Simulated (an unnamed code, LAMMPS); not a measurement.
## Free surface of ionic liquid triethylsulfonium acetate with Li salt at 300 K (95 atoms): cost and accuracy of settings

One fixed geometry of free surface of ionic liquid triethylsulfonium acetate with Li salt at 300 K (95 atoms) is solved on a ladder of settings. A setting counts as converged where the r.m.s. difference of forces stays under 1 % of the r.m.s. force.

Program: the unnamed code. Level of theory: Kohn-Sham DFT, PBE+D4, PAW (set soft_2), plane waves. Results are calculated unless marked as measured.

### 1. The starting structure

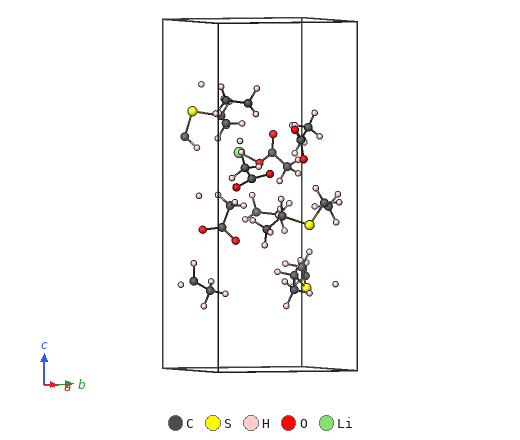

The starting structure, seen from the side, with the c axis up (carbon dark grey, sulfur yellow, hydrogen pink, oxygen red, lithium green). Bonds to atoms that aren't drawn are left out. Some periodic images of atoms are drawn too.

The cell holds 95 atoms: 26 C, 3 S, 57 H, 8 O and 1 Li. Cell: a = 9.537 Å, b = 9.537 Å, c = 22.261 Å, α = 90.0°, β = 90.0°, γ = 90.0°. 3 triethylsulfonium, 4 acetate, 1 Li+ placed at random, at 1.07 g/cm³, as a film with 12 Å of vacuum; overlaps pushed apart, then 10 ps at 340 K with Joung-Cheatham ions (J. Phys. Chem. B 112, 9020 (2008)); MMFF94 bonds, angles, torsions, charges and radii (Halgren, J. Comput. Chem. 17, 490 (1996)) in harmonic and 12-6 forms; charges of ions scaled by 0.8. Snapshot after 30 ps at 300 K and fixed volume. Vacuum lies along c.

What the set-up can't give: The network of contacts between molecules at the start is that of the classical potential that made the cell, and needn't be the one that DFT or experiment would give. Only the Γ point is sampled in the main run, in a cell whose shortest periodic width is 10 Å.

### 2. How the cell was made

A classical potential makes the cell.

This step: classical MD, Joung-Cheatham ions (J. Phys. Chem. B 112, 9020 (2008)); MMFF94 bonds, angles, torsions, charges and radii (Halgren, J. Comput. Chem. 17, 490 (1996)) in harmonic and 12-6 forms; charges of ions scaled by 0.8 (LAMMPS 22 Jul 2025 - Update 4).

File in.lmp:

```
# free surface of ionic liquid triethylsulfonium acetate with Li salt
units real
atom_style full
boundary p p p
bond_style harmonic
angle_style harmonic
dihedral_style opls
improper_style harmonic
special_bonds lj 0 0 0.5 coul 0 0 0.75
read_data data.lmp
neigh_modify delay 0 every 1 check yes one 4000
comm_modify cutoff 12.0
timestep 0.5
thermo_style custom step time temp pe press density
thermo_modify norm yes
# push overlapping molecules apart
pair_style soft 2.6
pair_coeff * * 0.0
variable a equal ramp(1,60)
fix ad all adapt 1 pair soft a * * v_a
velocity all create 340 186097 mom yes dist gaussian
fix lim all nve/limit 0.03
fix lan all langevin 340 340 50 186098 zero yes
thermo 1000
run 3000 post no
unfix ad
pair_style lj/cut/coul/long 8.6
pair_modify mix arithmetic
pair_coeff 1 1 0.0678 3.3680   # C
pair_coeff 2 2 0.2681 3.6400   # S
pair_coeff 3 3 0.0216 2.5400   # H
pair_coeff 4 4 0.0678 3.4070   # C
pair_coeff 5 5 0.0763 3.0960   # O
pair_coeff 6 6 0.3367 1.4094   # Li
# [... 18 lines left out ...]
compute msd all msd com yes
thermo 7500
fix md all nvt temp 300 300 100
run 30000 post no
print "== T300: mean square displacement over the hold $(c_msd[4]:%.2f) A^2"
unfix md
uncompute msd
write_dump all custom T300.dump id type xs ys zs modify sort id
```

Started as:

```sh
lmp -in in.lmp -log none -nocite
```

Numbers of over 12 decimals in the logs are rounded to 6 here.

The program printed:

```text
LAMMPS (22 Jul 2025 - Update 4)
Reading data file ...
  orthogonal box = (0 0 0) to (9.5373 9.5373 22.26098)
  95 atoms
  orthogonal box = (0 0 0) to (9.5373 9.5373 22.26098)
  87 bonds
  153 angles
  159 dihedrals
  4 impropers
WARNING: Bond/angle/dihedral extent > half of periodic box length
   Step          Time           Temp          PotEng         Press         Density
         0   0              340            0.052281015    883.66549      0.49274571
      1000   500            326.82085      1.0036112      5854.9365      0.49274571
      2000   1000           321.89603      1.0079876      6760.1288      0.49274571
      3000   1500           359.76718      0.88758138     1403.7224      0.49274571
WARNING: Bond/angle/dihedral extent > half of periodic box length
PPPM initialization ...
WARNING: System is not charge neutral, net charge = -0.0003
[... 33 lines left out ...]
WARNING: Bond/angle/dihedral extent > half of periodic box length
   Step          Time           Temp          PotEng         Press         Density
[... 4 lines left out ...]
WARNING: Bond/angle/dihedral extent > half of periodic box length
WARNING: Bond/angle/dihedral extent > half of periodic box length
   Step          Time           Temp          PotEng         Press         Density
[... 2 lines left out ...]
     30000   29000          311.30573     -2.2900077      6164.1743      0.49274571
     37500   36500          314.45515     -2.4041478      440.38586      0.49274571
     45000   44000          302.47271     -2.4226553      1433.0344      0.49274571
     47000   46000          351.18514     -2.2281626      86.897616      0.49274571
WARNING: Bond/angle/dihedral extent > half of periodic box length
== T300: mean square displacement over the hold 47.35 A^2
```

The input also reads data.lmp (atoms, bonds and types; not printed here).

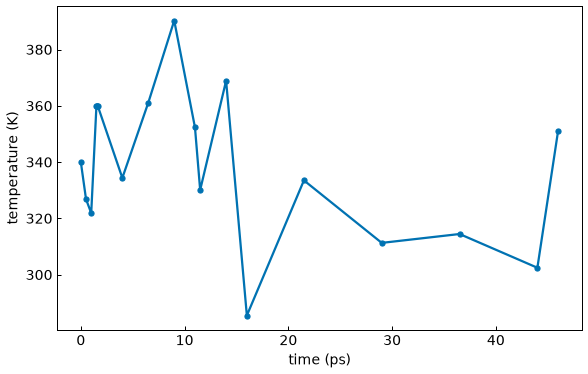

Temperature, plotted against time.

### 3. Plane-wave single point

This run is the reference for what follows, at a cutoff of 420 eV.

File input.yaml:

```yaml
crystal:
  lattice:
    - [9.5373, 0.0, 0.0]
    - [0.0, 9.5373, 0.0]
    - [0.0, 0.0, 22.26098]
  atoms:
    - { symbol: C, position: [0.3901, 0.29978, 0.70637] }
    - { symbol: C, position: [0.24478, 0.32172, 0.72618] }
    - { symbol: S, position: [0.154, 0.15161, 0.73901] }
    - { symbol: C, position: [0.0934, 0.12139, 0.66544] }
    - { symbol: C, position: [0.08232, 0.96822, 0.65273] }
    - { symbol: C, position: [0.98737, 0.2196, 0.77124] }
    - { symbol: C, position: [0.88877, 0.10002, 0.77908] }
    - { symbol: H, position: [0.43708, 0.39604, 0.70594] }
    - { symbol: H, position: [0.4407, 0.22544, 0.73691] }
    - { symbol: H, position: [0.37913, 0.2454, 0.66311] }
    - { symbol: H, position: [0.17999, 0.38818, 0.69627] }
    - { symbol: H, position: [0.26078, 0.37613, 0.76704] }
    - { symbol: H, position: [0.98872, 0.16071, 0.66345] }
    - { symbol: H, position: [0.16058, 0.18201, 0.63412] }
    - { symbol: H, position: [0.05075, 0.91116, 0.69352] }
    - { symbol: H, position: [0.19321, 0.94196, 0.64605] }
    - { symbol: H, position: [0.01261, 0.94519, 0.61316] }
    - { symbol: H, position: [0.00319, 0.27646, 0.81356] }
    - { symbol: H, position: [0.95575, 0.28874, 0.73981] }
    - { symbol: H, position: [0.93563, 0.04586, 0.81896] }
    - { symbol: H, position: [0.77675, 0.12885, 0.78222] }
    - { symbol: H, position: [0.89314, 0.02447, 0.74177] }
    - { symbol: C, position: [0.67133, 0.67803, 0.23105] }
    - { symbol: C, position: [0.54547, 0.72852, 0.27006] }
    - { symbol: S, position: [0.4361, 0.8596, 0.23221] }
    - { symbol: C, position: [0.29654, 0.88064, 0.29105] }
    - { symbol: C, position: [0.17268, 0.95779, 0.26371] }
    - { symbol: C, position: [0.5389, 0.00797, 0.2573] }
    - { symbol: C, position: [0.48348, 0.14803, 0.2288] }
    - { symbol: H, position: [0.6472, 0.63102, 0.18441] }
    - { symbol: H, position: [0.74451, 0.75908, 0.2216] }
    - { symbol: H, position: [0.71668, 0.5925, 0.25551] }
    - { symbol: H, position: [0.57615, 0.76137, 0.31397] }
    - { symbol: H, position: [0.48296, 0.63238, 0.28031] }
    - { symbol: H, position: [0.27136, 0.7741, 0.30042] }
    - { symbol: H, position: [0.33815, 0.92048, 0.3347] }
    - { symbol: H, position: [0.20025, 0.05026, 0.2427] }
    - { symbol: H, position: [0.10763, 0.89603, 0.23258] }
    - { symbol: H, position: [0.09466, 0.99487, 0.3006] }
    - { symbol: H, position: [0.65181, 0.98313, 0.2455] }
    - { symbol: H, position: [0.53007, 0.0115, 0.30833] }
    - { symbol: H, position: [0.39739, 0.18946, 0.25381] }
    - { symbol: H, position: [0.43082, 0.12366, 0.18368] }
    - { symbol: H, position: [0.57125, 0.22257, 0.22041] }
    - { symbol: C, position: [0.12016, 0.78936, 0.43943] }
    - { symbol: C, position: [0.02652, 0.6645, 0.44588] }
    - { symbol: S, position: [0.85035, 0.71724, 0.41825] }
    - { symbol: C, position: [0.75046, 0.56042, 0.44353] }
    - { symbol: C, position: [0.78529, 0.43535, 0.40667] }
    - { symbol: C, position: [0.8066, 0.84074, 0.48092] }
    - { symbol: C, position: [0.6756, 0.92259, 0.4687] }
    - { symbol: H, position: [0.11419, 0.8307, 0.3929] }
    - { symbol: H, position: [0.08693, 0.87643, 0.47094] }
    - { symbol: H, position: [0.21946, 0.75711, 0.45693] }
    - { symbol: H, position: [0.05709, 0.57094, 0.42563] }
    - { symbol: H, position: [0.0171, 0.63657, 0.49468] }
    - { symbol: H, position: [0.63326, 0.5789, 0.44559] }
    - { symbol: H, position: [0.77321, 0.54274, 0.49291] }
    - { symbol: H, position: [0.89573, 0.417, 0.39925] }
    - { symbol: H, position: [0.7296, 0.44197, 0.36041] }
    - { symbol: H, position: [0.74542, 0.34916, 0.43228] }
    - { symbol: H, position: [0.79665, 0.78329, 0.52317] }
    - { symbol: H, position: [0.88884, 0.91461, 0.4831] }
    - { symbol: H, position: [0.6558, 0.9986, 0.50302] }
    - { symbol: H, position: [0.67278, 0.97948, 0.42273] }
    - { symbol: H, position: [0.58175, 0.86076, 0.46772] }
    - { symbol: C, position: [0.7579, 0.74407, 0.69718] }
    - { symbol: C, position: [0.85322, 0.65222, 0.66272] }
    - { symbol: O, position: [0.85826, 0.671, 0.60708] }
    - { symbol: O, position: [0.93485, 0.57797, 0.69294] }
    - { symbol: H, position: [0.72962, 0.8377, 0.6703] }
    - { symbol: H, position: [0.80398, 0.77183, 0.73904] }
    - { symbol: H, position: [0.6574, 0.68632, 0.70261] }
    - { symbol: C, position: [0.4358, 0.31089, 0.47132] }
    - { symbol: C, position: [0.4339, 0.25345, 0.40871] }
    - { symbol: O, position: [0.39144, 0.13116, 0.40247] }
    - { symbol: O, position: [0.50438, 0.32288, 0.37119] }
    - { symbol: H, position: [0.36616, 0.25141, 0.50116] }
    [... 11 atom lines left out ...]
    - { symbol: O, position: [0.20082, 0.61617, 0.58921] }
    - { symbol: O, position: [0.32626, 0.66468, 0.67298] }
    - { symbol: H, position: [0.44792, 0.66194, 0.54014] }
    - { symbol: H, position: [0.51279, 0.77078, 0.60127] }
    - { symbol: H, position: [0.37633, 0.82393, 0.56032] }
    - { symbol: Li, position: [0.02452, 0.54124, 0.61729] }
kpoints:
  mp_grid: { grid: [1, 1, 1] }
hamiltonian:
  xc: pbe
  dispersion: d4
scf:
  occupations: { method: fixed }
output:
  forces: true
  populations: true
  dos:
    method: { smearing: { sigma: 0.15 } }
    de: 0.1
    projected: { site_lists: { C: [C], H: [H], Li: [Li], O: [O], S: [S] } }
  eigenvalues: true
  bader: true
  write_density: true
  write_potential: true
  volumetric_format: npy
```

Started as:

```sh
dft run input.yaml --threads 4 --pin off --max-ram 8192MiB --backend cpu --events-out ev --progress --plain --runs-dir out
```

The program printed:

```text
Engine: dft, aarch64-unknown-linux-gnu
Pseudopotentials: kind: paw
Pseudopotential: C, paw, valence charge 4, recommended cutoff 420 eV (normal), C.paw
Pseudopotential: S, paw, valence charge 6, recommended cutoff 420 eV (normal), S.paw
Pseudopotential: H, paw, valence charge 1, recommended cutoff 420 eV (normal), H.paw
Pseudopotential: O, paw, valence charge 6, recommended cutoff 420 eV (normal), O.paw
Pseudopotential: Li, paw, valence charge 3, recommended cutoff 420 eV (normal), Li.paw
Functional definition: PBE
  parameter kappa = 0.804
  parameter beta = 0.066725
  exchange = pbe_x(kappa = kappa, mu = beta*pi^2/3)
  correlation = pbe_c(beta = beta)
Crystal: 95 atoms, lattice volume = 2024.861 Å³
Basis set: ecut = 420 eV, 39611 PW (Γ), exchange–correlation on 128×128×300 points (8 copies of the dense FFT grid, shifted against one another)
Bands: 210, of which v1, the nominal top of the filled ones, is band 115 counted from 1 (114 counted from 0)
Symmetry: 1 space group operations
Space group: P1 (ITA 1), of the structure as read, at distance tolerance 1.3e-4 Å
k-points: 1
Non-local potential: C, projectors of the file, l = 0: 2, l = 1: 2, l = 2: 1
Non-local potential: S, projectors of the file, l = 0: 2, l = 1: 2, l = 2: 2
Non-local potential: H, projectors of the file, l = 0: 2, l = 1: 1
Non-local potential: O, projectors of the file, l = 0: 2, l = 1: 2, l = 2: 1
Non-local potential: Li, projectors of the file, l = 0: 3, l = 1: 2, l = 2: 1
PAW form: soft (Blöchl's): semilocal exchange-correlation on the pseudo side does not see the compensation charge
PAW one-centre angular grid: C, 110 points (default); XC on 64 Gauss nodes
PAW one-centre angular grid: S, 110 points (default); XC on 64 Gauss nodes
PAW one-centre angular grid: H, 110 points (default); XC on 64 Gauss nodes
PAW one-centre angular grid: O, 110 points (default); XC on 64 Gauss nodes
PAW one-centre angular grid: Li, 110 points (default); XC on 64 Gauss nodes
Initial density: superposition of atomic densities (neutral atoms: chi_scale 0, normalization atom), corrected by the library's trained network
Initial wavefunctions: pseudopotential atomic-orbital guess
Functional: x = pbe(κ = 0.804, μ = 0.219515), c = pbe(β = 0.066725)
SCF iter   1: F=—  HF=-14888.303289 eV  |F-HF|=—  |Δ(HF+E_count)|=         —  Δρ=5.73e-3  dr2=2.84e0  ethr=1.77e-3  ⟨swp⟩=5.0  Hψ=771  notcnv=0  defer=92
preconditioner: auto → Resta (q_TF=auto, 1.899 Å⁻¹)  ε∞=1.8  [insulator: Δε(μ)=3.182 eV  Ē_g=13.237 eV  n_scr=228 (ndim 8)  ℏωp=12.0 eV  f_vac=0.543  ε∞_Penn≈1.8  vacuum switching on, ρ_ref=1.3e-2 e/Å³]
SCF iter   2: F=—  HF=-14887.178912 eV  |F-HF|=—  |Δ(HF+E_count)|=    1.12e0  Δρ=3.65e-3  dr2=4.09e-1  ethr=1.23e-3  ⟨swp⟩=3.0  Hψ=357  notcnv=0  defer=93
SCF iter   3: F=—  HF=-14887.022989 eV  |F-HF|=—  |Δ(HF+E_count)|=   1.56e-1  Δρ=1.69e-3  dr2=8.89e-2  ethr=1.78e-4  ⟨swp⟩=2.0  Hψ=357  notcnv=0  defer=93
SCF iter   4: F=—  HF=-14887.003220 eV  |F-HF|=—  |Δ(HF+E_count)|=   1.98e-2  Δρ=1.21e-3  dr2=2.56e-2  ethr=3.87e-5  ⟨swp⟩=2.0  Hψ=235  notcnv=0  defer=93
SCF iter   5: F=—  HF=-14886.999134 eV  |F-HF|=—  |Δ(HF+E_count)|=   4.09e-3  Δρ=3.74e-4  dr2=2.51e-3  ethr=1.11e-5  ⟨swp⟩=2.0  Hψ=357  notcnv=0  defer=93
SCF iter   6: F=—  HF=-14886.999038 eV  |F-HF|=—  |Δ(HF+E_count)|=   9.63e-5  Δρ=1.67e-4  dr2=4.45e-4  ethr=1.09e-6  ⟨swp⟩=3.0  Hψ=233  notcnv=0  defer=92
SCF iter   7: F=—  HF=-14886.999075 eV  |F-HF|=—  |Δ(HF+E_count)|=   3.73e-5  Δρ=5.53e-5  dr2=5.61e-5  ethr=1.94e-7  ⟨swp⟩=2.0  Hψ=232  notcnv=0  defer=92
SCF iter   8: F=—  HF=-14886.999896 eV  |F-HF|=—  |Δ(HF+E_count)|=   8.21e-4  Δρ=1.95e-5  dr2=5.40e-6  ethr=2.44e-8  ⟨swp⟩=2.0  Hψ=232  notcnv=0  defer=91
SCF iter   9: F=—  HF=-14886.999899 eV  |F-HF|=—  |Δ(HF+E_count)|=   2.27e-6  Δρ=8.06e-6  dr2=8.12e-7  ethr=2.35e-9  ⟨swp⟩=2.0  Hψ=232  notcnv=0  defer=91
SCF iter  10: F=—  HF=-14886.999899 eV  |F-HF|=—  |Δ(HF+E_count)|=   5.68e-7  Δρ=3.19e-6  dr2=1.42e-7  ethr=3.53e-10  ⟨swp⟩=2.0  Hψ=231  notcnv=0  defer=91
SCF iter  11: F=-14886.999899 eV  HF=-14886.999899 eV  |F-HF|=2.55e-11  |Δ(HF+E_count)|=   6.70e-8  Δρ=1.33e-6  dr2=2.81e-8  ethr=4.35e-11  ⟨swp⟩=28.0  Hψ=2446  notcnv=0
SCF 1 converged in 11 iterations: F = -14886.999899 eV  dr2 = 2.81e-8
  greatest PAW one-centre occupation: 1.000 electrons in one spin orbital (limit 2), on the Li atom at site 94 (counted from 0), in its partial waves of l = 0
WARN: The output density's exchange-correlation potential varies sharply where the density is thin. Do not read a vacuum level from v_tot or v_xc, or from such a field of the output density. On a cell that repeats whose density bears no net charge and no dipole along the vacuum's axis use v_es (v_loc + v_h of the components); [...]
SCF converged after 11 iterations
Free energy (F): -14886.999899 eV
Harris-Foulkes:  -14886.999899 eV  (|F-HF|=2.55e-11)
Internal energy: -14886.999899 eV  (E = F + TS)
E sigma→0 (E₀):  -14886.999899 eV
Fermi energy:    -0.871365 eV
--- Per-component energies (eV) ---
  E_band       = -2217.717493
  E_kinetic    = 4905.780183
  E_local      = -53256.174467  (includes V_loc(G=0)·N_el)
  E_nonlocal   = 1243.216151
  E_hartree    = 24328.074056
  E_xc         = -2651.847943
  E_vxc        = -3232.023903  (∫ρ·V_xc dr)
  E_paw        = -5705.252416  (= ΣΔE_a)
  E_vpaw       = -534.601217  (= ΣTr[D̂ρ^β])
  E_aug_tail   = -0.058290  (compensation charges beyond the density's cutoff)
  E_ewald      = 16252.667327
  E_disp       = -3.404500  (pairwise vdW)
  E_smearing   = -0.000000  (= −TS)
  E_closure    = 0.000000  (closes the sum)
  Σ components = -14886.999899   (vs F -14886.999899, Δ=0.00e0)
--- Forces (eV/Å), atoms counted from 1 ---
  atom   1  C     -1.12076802    -3.74214006    -1.06713887
  atom   2  C     -1.04315976     0.14695539     0.11320917
  atom   3  S      0.22753414     1.81020253     1.19897727
  atom   4  C     -0.53761762     0.22005223    -1.16724184
  atom   5  C      0.98665699    -0.69606881    -0.34623855
  atom   6  C      1.07523546    -1.44257136     1.60284148
  atom   7  C      0.34360965    -1.35426303     0.57664685
  atom   8  H      1.59349386     2.45594557    -0.51841518
  atom   9  H      0.40232621     0.11291370     0.11804343
  atom  10  H      0.99696763     0.38713005    -0.37595702
  atom  11  H      0.08945575    -0.29971554     0.12989819
  atom  12  H     -0.89465539     0.50417142     1.64294437
  atom  13  H     -0.77334511     1.07020759    -0.08895011
  atom  14  H     -0.32541360    -0.26604572     0.13538403
[...]
atom  94  H     -0.21150149     0.00042068    -0.24781543
  atom  95  Li     0.36449586    -0.12621005    -0.73443804
  max |Σ_I F_I| component: 6.11e-5 eV/Å
--- Band table (eV) ---
  k-point 0: bands = ["-43.6943", "-22.1304", "-21.6964", "-21.4148", [... 194 levels ...], "6.2578", "6.2627", "6.3573", "6.3922", "6.4078", "6.4324", "6.5071", "6.5233", "6.5720", "6.6217", "6.6985", "6.7362"]
--- Löwdin populations: 95 sites ---
  site symbol       q [e]
     0      C      4.4597
     1      C      4.3278
     2      S      5.2467
[...]
94     Li      2.2624
  spilling = 0.015039 (of n_electrons = 230.000000)
--- Bader charges: 95 sites ---
  site symbol  charge [e]  shift [e]
     0      C      0.0239     0.0201
     1      C     -0.1024     0.0238
     2      S      0.3040     0.0012
[...]
94     Li      0.8919     0.0009
  estimated error of the sums over rays = 3.8e-4 e
```

Elapsed: 6.1 min, on 4 threads of Arm Neoverse V1, shared host; peak memory 1.7 GiB; 24 min of CPU time.

The program notes that the exchange-correlation potential is rough where the density is thin.

Read from the output:

```
free energy                                      : -14886.9999 eV
free energy per atom                             : -156.7053 eV/atom
SCF cycles                                       : 11
r.m.s. force component                           : 0.9544 eV/Å
longest force                                    : 4.05 eV/Å
Fermi energy                                     : -0.8714 eV
gap (highest filled to lowest empty level) : 0.241 eV
spilling of the projection                       : 0.01504
```

The r.m.s. force component of 0.95 eV/Å sets the scale for the differences below.

[end of part 1 of 4]

[Logs are printed without paths, hosts, clocks, repeated set-up lines and the standing remarks that a program may print on its own settings, such as how far it seeks lower states.]

[Hosts, paths, dates, database ids (printed as entryN), source tags and the programs' standing remarks are cut or masked in the printed files.]

[The MMFF94 radii named for the starting cell were scaled by 0.96; in molecules described by MMFF94, hydrogen bound to N, O or S took a small fixed 12-6 site in their place.]
